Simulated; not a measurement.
# GeH6O2Si: a spread of methods and bases

How do the results and run time of GeH6O2Si respond when the settings are drawn wide?

Method: the settings change from run to run; program: unnamed code, Gaussian basis.

**1. The molecule**

The structure was relaxed beforehand with PBE0-D4 in a triple-zeta def2 set.

SMILES `[OH][GeH]([OH])[SiH3]`, 10 atoms, charge 0, spin multiplicity 1.

Atoms are counted from 1 here; the program's logs count them from 0.

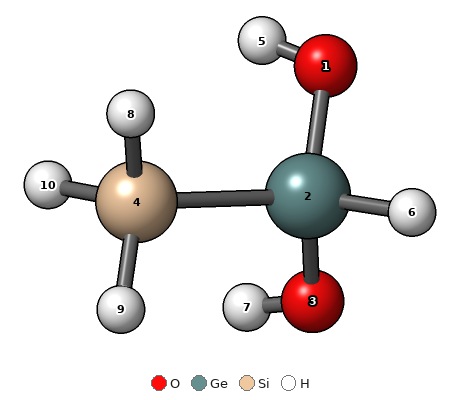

The structure; oxygen red, germanium teal, silicon light orange, hydrogen white; atoms are numbered from 1 in the order of the file.

**2. RPA/cc-pVTZ-DK**

This run has multiplicity 3, correlated electrons set to all, high accuracy.

in.yaml reads:

```yaml
crystal:
  periodic: [false, false, false]
  atoms:
    - {symbol: O, position_ang: [-0.788363, 1.373575, -1.428194]}
    - {symbol: Ge, position_ang: [0.062275, 0.947683, 0.079643]}
    - {symbol: O, position_ang: [1.824368, 1.112430, -0.136902]}
    - {symbol: Si, position_ang: [-0.470164, -1.302124, 0.706916]}
    - {symbol: H, position_ang: [-0.735972, 0.694231, -2.103599]}
    - {symbol: H, position_ang: [-0.306750, 2.071756, 1.050707]}
    - {symbol: H, position_ang: [2.219188, 0.390937, -0.630863]}
    - {symbol: H, position_ang: [-1.937127, -1.461236, 0.877713]}
    - {symbol: H, position_ang: [0.224534, -1.668485, 1.967811]}
    - {symbol: H, position_ang: [-0.008789, -2.209966, -0.380134]}
basis:
  gaussian: {orbitals: cc-pVTZ-DK}
magnetization: {spin_polarized: true, initial_magnetization: 2}
hamiltonian: {xc: {name: HF}}
correlation: {method: rpa, electrons: all}
accuracy: high
```

Run with:

```sh
dft run in.yaml --threads 4 --pin off --events-out ev --progress --plain --max-ram 10444MiB
```

Standard output:

```text
Functional definition: HF
  name "HF"
  cite "Fock, Z. Phys. 61, 126 (1930) doi:10.1007/BF01340294"
  parent pbe
  exchange = exact_x
  correlation = 0
3835 factors; integrals over basis functions are off by at most 1.1e-8 eV
mean field evaluation 1: about -69105.7436 eV, gradient 3.8e1 eV
mean field evaluation 2: about -69105.7594 eV, gradient 3.8e1 eV
mean field evaluation 4: about -69112.3704 eV, gradient 3.7e0 eV
mean field evaluation 8: about -69112.9492 eV, gradient 5.3e-1 eV
mean field evaluation 16: about -69112.9987 eV, gradient 1.7e-6 eV
mean field evaluation 32: about -69112.9861 eV, gradient 6.1e-1 eV
mean field evaluation 64: about -69110.1606 eV, gradient 5.2e0 eV
mean field evaluation 96: about -69112.6823 eV, gradient 1.8e0 eV
mean field evaluation 128: about -69112.9987 eV, gradient 2.5e-5 eV
mean field -69112.99868472 eV, -2539.8558551904 hartree, gradient 9.0e-8 eV, S^2 2.018796; 9 other end points of the search recorded, 0 dependent functions left out
reference -69112.99868472 eV, -2539.8558551904 hartree; 35, 33 occupied and 186, 188 virtual orbitals, 3835 factors
Total energy: -69144.17794015 eV, -2541.0016716932 hartree
Relativity: scalar
```

Run time: 62 s. Hardware: 4 threads of Intel Xeon Platinum 8488C, shared host; peak memory 2.3 GiB.

⟨S²⟩ 2.019.

**3. LC-wPBE/cc-pVTZ-DK**

This run has unrestricted orbitals, atoms shaken by 0.08 Å.

in.yaml reads:

```yaml
crystal:
  periodic: [false, false, false]
  atoms:
    - {symbol: O, position_ang: [-0.760597, 1.367287, -1.466917]}
    - {symbol: Ge, position_ang: [0.093914, 1.102473, -0.174303]}
    - {symbol: O, position_ang: [1.754062, 1.260994, -0.254409]}
    - {symbol: Si, position_ang: [-0.399717, -1.296590, 0.784920]}
    - {symbol: H, position_ang: [-0.685372, 0.654072, -2.241806]}
    - {symbol: H, position_ang: [-0.289554, 2.004252, 1.070177]}
    - {symbol: H, position_ang: [2.187829, 0.452234, -0.691399]}
    - {symbol: H, position_ang: [-1.969515, -1.436218, 0.923024]}
    - {symbol: H, position_ang: [0.277222, -1.631345, 2.022441]}
    - {symbol: H, position_ang: [-0.025823, -2.135512, -0.331480]}
basis:
  gaussian: {orbitals: cc-pVTZ-DK}
magnetization: {spin_polarized: true, initial_magnetization: 0}
hamiltonian: {xc: {name: LC-wPBE}}
```

Same command.

Standard output, cut to the lines that bear on the results:

```text
Functional definition: LC-wPBE
  name "LC-wPBE"
  cite "Vydrov & Scuseria, J. Chem. Phys. 125, 234109 (2006) doi:10.1063/1.2409292"
  cite "Heyd & Scuseria, J. Chem. Phys. 120, 7274 (2004) doi:10.1063/1.1668634"
  cite "Ernzerhof & Perdew, J. Chem. Phys. 109, 3313 (1998) doi:10.1063/1.476928"
  cite "Perdew, Burke & Ernzerhof, Phys. Rev. Lett. 77, 3865 (1996) doi:10.1103/PhysRevLett.77.3865"
  parent pbe
[...]
1336 factors; their error is unknown
413 factors; integrals over basis functions are off by at most 2.2e-5 eV
[...]
mean field -69190.85892455 eV, -2542.7171662286 hartree, gradient 4.8e-5 eV, S^2 0.000000; 0 other end points of the search recorded, 0 dependent functions left out
reference -69190.85892456 eV, -2542.7171662289 hartree; 34, 34 occupied and 187, 187 virtual orbitals, 1336 factors
Total energy: -69190.85892456 eV, -2542.7171662289 hartree
Relativity: scalar
```

It took 3.2 s on 4 threads of Intel Xeon Platinum 8488C, shared host; peak memory 0.53 GiB.

⟨S²⟩ 0.000.

**4. B3LYP5/aug-cc-pVTZ**

This run has coordinates scaled by 1.05.

in.yaml reads:

```yaml
crystal:
  periodic: [false, false, false]
  atoms:
    - {symbol: O, position_ang: [-0.827781, 1.442254, -1.499603]}
    - {symbol: Ge, position_ang: [0.065388, 0.995067, 0.083625]}
    - {symbol: O, position_ang: [1.915587, 1.168051, -0.143747]}
    - {symbol: Si, position_ang: [-0.493672, -1.367230, 0.742262]}
    - {symbol: H, position_ang: [-0.772771, 0.728943, -2.208779]}
    - {symbol: H, position_ang: [-0.322088, 2.175344, 1.103243]}
    - {symbol: H, position_ang: [2.330147, 0.410484, -0.662406]}
    - {symbol: H, position_ang: [-2.033984, -1.534298, 0.921599]}
    - {symbol: H, position_ang: [0.235761, -1.751909, 2.066202]}
    - {symbol: H, position_ang: [-0.009229, -2.320464, -0.399140]}
basis:
  gaussian: {orbitals: aug-cc-pVTZ}
hamiltonian: {xc: {name: B3LYP5}}
```

Same command.

Standard output, cut to the lines that bear on the results:

```text
Functional definition: B3LYP5
  name "B3LYP5"
  cite "Stephens, Devlin, Chabalowski & Frisch, J. Phys. Chem. 98, 11623 (1994) doi:10.1021/j100096a001"
  cite "Becke, Phys. Rev. A 38, 3098 (1988) doi:10.1103/PhysRevA.38.3098"
  cite "Lee, Yang & Parr, Phys. Rev. B 37, 785 (1988) doi:10.1103/PhysRevB.37.785"
  cite "Vosko, Wilk & Nusair, Can. J. Phys. 58, 1200 (1980) doi:10.1139/p80-159"
[...]
1660 factors; their error is unknown
[...]
mean field -68586.58119812 eV, -2520.5103693763 hartree, gradient 1.6e-5 eV, S^2 0.000000; 0 other end points of the search recorded, 0 dependent functions left out
reference -68586.58153846 eV, -2520.5103818837 hartree; 34, 34 occupied and 305, 305 virtual orbitals, 1660 factors
Total energy: -68586.58153846 eV, -2520.5103818837 hartree
```

Run time: 4.2 s. Hardware: 4 threads of Intel Xeon Platinum 8488C, shared host; peak memory 0.97 GiB.

**5. BLYP/x2c-TZVPPall**

This run has high accuracy, the search for lower states set to full.

in.yaml reads:

```yaml
crystal:
  periodic: [false, false, false]
  atoms:
    - {symbol: O, position_ang: [-0.788363, 1.373575, -1.428194]}
    - {symbol: Ge, position_ang: [0.062275, 0.947683, 0.079643]}
    - {symbol: O, position_ang: [1.824368, 1.112430, -0.136902]}
    - {symbol: Si, position_ang: [-0.470164, -1.302124, 0.706916]}
    - {symbol: H, position_ang: [-0.735972, 0.694231, -2.103599]}
    - {symbol: H, position_ang: [-0.306750, 2.071756, 1.050707]}
    - {symbol: H, position_ang: [2.219188, 0.390937, -0.630863]}
    - {symbol: H, position_ang: [-1.937127, -1.461236, 0.877713]}
    - {symbol: H, position_ang: [0.224534, -1.668485, 1.967811]}
    - {symbol: H, position_ang: [-0.008789, -2.209966, -0.380134]}
basis:
  gaussian: {orbitals: x2c-TZVPPall}
hamiltonian: {xc: {name: BLYP}}
accuracy: high
scf: {lower_state_search: full}
output: {forces: true}
```

The command is unchanged.

Standard output, cut to the lines that bear on the results:

```text
Functional definition: BLYP
  name "BLYP"
  cite "Becke, Phys. Rev. A 38, 3098 (1988) doi:10.1103/PhysRevA.38.3098"
  cite "Lee, Yang & Parr, Phys. Rev. B 37, 785 (1988) doi:10.1103/PhysRevB.37.785"
[...]
4075 factors; integrals over basis functions are off by at most 4.4e-8 eV
[...]
mean field -69205.44100856 eV, -2543.2530479319 hartree, gradient 4.0e-8 eV, S^2 0.000000; 1 other end points of the search recorded, 0 dependent functions left out
[...]
reference -69205.44107265 eV, -2543.2530502870 hartree; 34, 34 occupied and 202, 202 virtual orbitals, 4075 factors
Total energy: -69205.44107265 eV, -2543.2530502870 hartree
Relativity: scalar
Atom 0 at    -0.788363     1.373575    -1.428194 Å, force    -0.496586     0.665621    -0.403432 eV/Å
Atom 1 at     0.062275     0.947683     0.079643 Å, force    -0.403457    -0.296207     0.757658 eV/Å
Atom 2 at     1.824368     1.112430    -0.136902 Å, force     0.718158     0.548282     0.190478 eV/Å
Atom 3 at    -0.470164    -1.302124     0.706916 Å, force    -0.051430    -0.187604     0.066425 eV/Å
Atom 4 at    -0.735972     0.694231    -2.103599 Å, force     0.023400    -0.373600    -0.393333 eV/Å
Atom 5 at    -0.306750     2.071756     1.050707 Å, force    -0.001435     0.126052     0.028061 eV/Å
Atom 6 at     2.219188     0.390937    -0.630863 Å, force     0.237681    -0.398241    -0.280683 eV/Å
Atom 7 at    -1.937127    -1.461236     0.877713 Å, force    -0.044818    -0.024302     0.013552 eV/Å
Atom 8 at     0.224534    -1.668485     1.967811 Å, force     0.011640    -0.029369     0.041362 eV/Å
Atom 9 at    -0.008789    -2.209966    -0.380134 Å, force     0.006848    -0.030632    -0.020088 eV/Å
Dipole moment:    -0.018013    -0.511255    -0.062334 e Å
```

It took 10 s on 4 threads of Intel Xeon Platinum 8488C, shared host; peak memory 1.4 GiB.

Largest force 0.923 eV/Å, dipole 2.48 D.

**6. wB97M-V/ANO-RCC-VTZP**

Set apart from the defaults: finite nuclei.

in.yaml, as its differences from that of step 5:

```diff
@@ -14,6 +14,3 @@
 basis:
-  gaussian: {orbitals: x2c-TZVPPall}
-hamiltonian: {xc: {name: BLYP}}
-accuracy: high
-scf: {lower_state_search: full}
-output: {forces: true}
+  gaussian: {orbitals: ANO-RCC-VTZP, nuclear_model: gaussian}
+hamiltonian: {xc: {name: wB97M-V}}
```

The command is unchanged.

Standard output, cut to the lines that bear on the results:

```text
Functional definition: wB97M-V
  name "wB97M-V"
  cite "Mardirossian & Head-Gordon, J. Chem. Phys. 144, 214110 (2016) doi:10.1063/1.4952647"
  cite "Becke, J. Chem. Phys. 107, 8554 (1997) doi:10.1063/1.475007"
  cite "Vydrov & Van Voorhis, J. Chem. Phys. 133, 244103 (2010) doi:10.1063/1.3521275"
  # Of w^i u^j: cxij and so on, Table III.
[...]
  gx(w, u) = 1 - cx + cx01*u + cx10*w
  gss(w, u) = css00 + css04*u^4 + css10*w + css20*w^2 + css43*w^4*u^3
  gos(w, u) = cos00 + cos10*w + (cos20 + cos21*u)*w^2 + (cos60 + cos61*u)*w^6
[...]
      + integral(e_c_pw_mod_opposite_spin*gos(b97_w_opposite, b97_u_opposite)) + vv10(b, c)
1598 factors; their error is unknown
426 factors; integrals over basis functions are off by at most 1.6e-5 eV
[...]
mean field -69196.79476645 eV, -2542.9353043951 hartree, gradient 2.0e-5 eV, S^2 0.000000; 0 other end points of the search recorded, 0 dependent functions left out
reference -69196.79485175 eV, -2542.9353075297 hartree; 34, 34 occupied and 187, 187 virtual orbitals, 1598 factors
Total energy: -69196.79485175 eV, -2542.9353075297 hartree
Relativity: scalar
```

Run time: 9.5 s. Hardware: 4 threads of Intel Xeon Platinum 8488C, shared host; peak memory 0.84 GiB.

(Part 1 of 2 ends here.)
